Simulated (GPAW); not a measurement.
## Energy-loss spectra of HfS2 at finite momentum

Wanted: the plasmon energy of HfS2 and how it moves with q.

Method: DFT, PBE, plane-wave PAW (GPAW data sets), scalar-relativistic, RPA, finite momentum transfer, in GPAW 26.7.0.

### Step 1. The starting structure

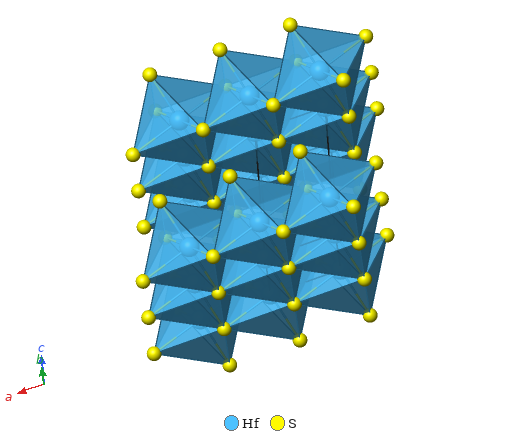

The cell as given, from a free direction (hafnium blue, sulfur yellow). 2×2×1 cells are drawn. Some periodic images of atoms are drawn too.

As a file:

```cif
data_structure
_symmetry_space_group_name_H-M 'P 1'
_symmetry_Int_Tables_number 1
_cell_length_a 3.6397
_cell_length_b 3.6397
_cell_length_c 6.0556
_cell_angle_alpha 90.000
_cell_angle_beta 90.000
_cell_angle_gamma 120.000
_cell_volume 69.47
loop_
_atom_site_label
_atom_site_type_symbol
_atom_site_fract_x
_atom_site_fract_y
_atom_site_fract_z
_atom_site_occupancy
Hf1 Hf 0.00000 0.00000 0.00000 1
S2 S 0.33333 0.66667 0.23605 1
S3 S 0.66667 0.33333 0.76395 1
```

### Step 2. Bands for the response

The response needs many more empty bands than the density does.

This step: DFT, PBE, plane-wave PAW (GPAW data sets), scalar-relativistic, bands at fixed density (GPAW 26.7.0).

Input file nscf.py:

```python
from ase.dft.bandgap import bandgap
from gpaw import GPAW, FermiDirac

calc = GPAW('gs.gpw').fixed_density(kpts={'size': (12, 12, 5), 'gamma': True}, nbands=69, convergence={'bands': 63},
                                    occupations=FermiDirac(0.001), txt='nscf.txt')
print('gap (eV)', bandgap(calc, output=None)[0])
print('direct gap (eV)', bandgap(calc, direct=True, output=None)[0])
print('top band over the Fermi level (eV)', min(calc.get_eigenvalues(kpt=k)[62] for k in range(len(calc.get_ibz_k_points()))) - calc.get_fermi_level())
calc.write('full.gpw', mode='all')
```

The run is started by

```console
$ OMP_NUM_THREADS=1 python nscf.py
```

Numbers of over 12 decimals in the logs are rounded to 6 here.

The log of the run:

```text
Diagonalizing LCAO Hamiltonian
Converting LCAO to pw mode
convergence criteria:
- Maximum integral of absolute [eigenst]ate change: 4e-08 eV^2 / valence electron
maximum number of iterations: 150

SCF iterations
|iter     |      energy | eigst |  dens |
|iter:   1||             | +3.80 |       |
|iter:   2||             | +2.57 |       |
|iter:   3||             | +1.38 |       |
[...]
|iter:  18||             | -6.95 |       |
|iter:  19||             | -7.23 |       |
|iter:  20||             | -7.54c|       |
SCF steps: 20
  __  _  _
 | _ |_)|_||  |
 |__||  | ||/\| - 26.7.0

Versions:
  Python: 3.12.14
  ASE:    3.29.0
  Numpy:  2.5.5
  Scipy:  1.18.1
  Libxc:  7.0.0

Input parameters:
  mode=PW(ecut=500.0),
  convergence={'bands': 63},
  gpts=array([20, 20, 32]),
  kpts=MonkhorstPack(size=(12, 12, 5), gamma=True),
  maxiter=150,
  nbands=69,
  occupations=Occupations(name='fermi-dirac', width=0.001, fixmagmom=False),
  parallel={},
  xc=XC(name='PBE')

--- standard output ---
gap (eV) 1.219584
direct gap (eV) 1.924790
top band over the Fermi level (eV) 38.484977
```

The job ended after 4.4 min (1 thread of Arm Neoverse V1, shared host; peak memory 0.33 GiB).

Numbers from this step:

```
gap on the k-mesh      : 1.220 eV
direct gap on the mesh : 1.925 eV
```

### Step 3. Loss at finite momentum

The inverse dielectric function at finite momentum is what electrons and inelastic X-rays measure.

This step: DFT, PBE, plane-wave PAW (GPAW data sets), scalar-relativistic, RPA, finite momentum transfer (GPAW 26.7.0).

Input file eels.py:

```python
import numpy as np
from gpaw.response.df import DielectricFunction

df = DielectricFunction('full.gpw', frequencies={'type': 'nonlinear', 'domega0': 0.03, 'omega2': 8},
                        ecut=50,
                        eta=0.15,
                        nbands=63,
                        txt='df.txt')
for i, q_c in enumerate([[0.0833333333, 0.0000000000, 0.0000000000], [0.1666666667, 0.0000000000, 0.0000000000], [0.2500000000, 0.0000000000, 0.0000000000], [0.3333333333, 0.0000000000, 0.0000000000], [0.4166666667, 0.0000000000, 0.0000000000]]):
    df.get_eels_spectrum(xc='RPA', q_c=np.array(q_c), filename=f'eels_{i}.csv')
```

The run is started by

```console
$ OMP_NUM_THREADS=1 python eels.py
```

The log of the run:

```text
Using integrator: PointIntegrator
NonLinearFrequencyDescriptor(from 0.000 to 105.287 eV, 545 points)
Nonperiodic BCs:  [False False False]
Using integrator: PointIntegrator
NonLinearFrequencyDescriptor(from 0.000 to 105.287 eV, 545 points)
Nonperiodic BCs:  [False False False]

Calculating chi0 body with:
    Ground state adapter containing:
    Number of spins: 1
    Number of kpoints: 720
    Number of irreducible kpoints: 81
    Number of completely occupied states: 12
    Number of partially occupied states: 12

    Linear response parametrization:
    q_c: [0.0833333333, 0.0, 0.0]
    Number of frequency points: 545
    Planewave cutoff: 50.0
    Number of bands: 63
    Number of planewaves: 53
    Broadening (eta): 0.15

Integrating chi0 body.

Symmetries of q_c:
    Direct symmetries (Uq -> q): 2
    Indirect symmetries (TUq -> q): 0
In total 2 allowed symmetries.

390 groups of equivalent kpoints. 45.833333% reduction.

Integral kind: spectral function
```

The job ended after 3.5 min (1 thread; peak memory 0.32 GiB).

Numbers from this step:

| Quantity | Value |
| --- | --- |
| centre of weight of the strongest loss peak in the window | 20.41 eV |

The momentum lies along (0.87, 0.50, 0.00). The loss function −Im 1/ε(q,E) by energy loss; read off at these points:

| energy loss (eV) | q = 0.17 Å⁻¹ | q = 0.33 Å⁻¹ | q = 0.50 Å⁻¹ | q = 0.66 Å⁻¹ | q = 0.83 Å⁻¹ |
| --- | --- | --- | --- | --- | --- |
| 0.00 | 0 | 0 | 0 | 0 | 0 |
| 2.50 | 0.0271 | 0.0234 | 0.0218 | 0.0238 | 0.0214 |
| 5.00 | 0.0941 | 0.117 | 0.132 | 0.135 | 0.116 |
| 7.50 | 0.165 | 0.157 | 0.145 | 0.146 | 0.151 |
| 10.00 | 0.283 | 0.300 | 0.305 | 0.290 | 0.262 |
| 12.50 | 0.699 | 0.625 | 0.554 | 0.443 | 0.369 |
| 15.00 | 0.859 | 0.859 | 0.865 | 0.803 | 0.743 |
| 17.50 | 1.29 | 1.22 | 1.09 | 0.893 | 0.732 |
| 20.00 | 2.05 | 1.91 | 1.73 | 1.57 | 1.32 |
| 20.44 | 2.07 | 2.01 | 1.81 | 1.55 | 1.28 |
| 20.57 | 2.07 | 2.02 | 1.80 | 1.56 | 1.27 |
| 22.50 | 1.79 | 1.77 | 1.72 | 1.63 | 1.46 |
| 25.00 | 0.663 | 0.766 | 0.926 | 1.08 | 1.19 |
| 27.50 | 0.348 | 0.393 | 0.441 | 0.509 | 0.596 |
| 30.00 | 0.143 | 0.164 | 0.185 | 0.226 | 0.291 |
| 32.50 | 0.148 | 0.151 | 0.155 | 0.167 | 0.185 |
| 35.00 | 0.180 | 0.173 | 0.165 | 0.143 | 0.143 |
| 35.51 | 0.422 | 0.382 | 0.343 | 0.291 | 0.271 |

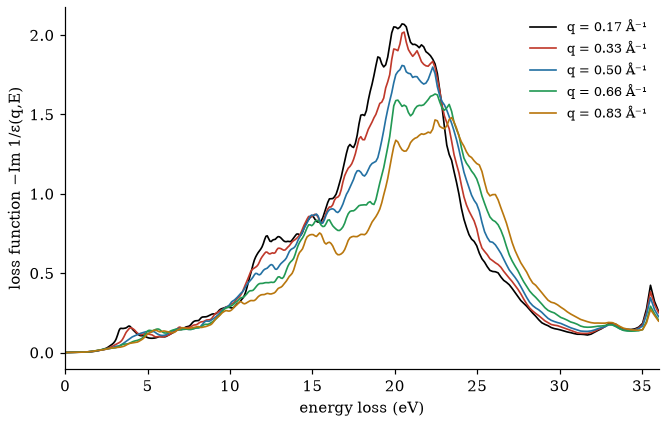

Loss function −Im 1/ε(q,E), plotted against energy loss.

### Step 4. Results

```
centre of weight of the strongest loss peak in the window (loss at finite momentum, q = 0.17 per Å) : 20.4 eV
```

**Reading.** At q = 0.17 Å⁻¹ the loss function has distinct maxima near 20.5 eV and 35.5 eV. Loss at finite momentum: the centre of weight of the main loss peak, taken over the points above half height, moves from 20.4 eV at q = 0.17 Å⁻¹ to 22.6 eV at 0.83 Å⁻¹. Heights and fine structure depend on the k-mesh and the broadening typed. Spin-orbit coupling is left out although heavy atoms are present. The window ends at 36 eV, and stronger loss can lie above it. Excitons are missing, and the PBE gap sets the onset of loss too low as a rule.

[Machine, clock and banner lines and Python warnings are left out of the logs.]

[Logs are printed without paths, hosts, clocks, repeated set-up lines and the standing remarks that a program may print on its own settings, such as how far it seeks lower states.]

[Hosts, paths, dates, database ids (printed as entryN), source tags and the programs' standing remarks are cut or masked in the printed files.]
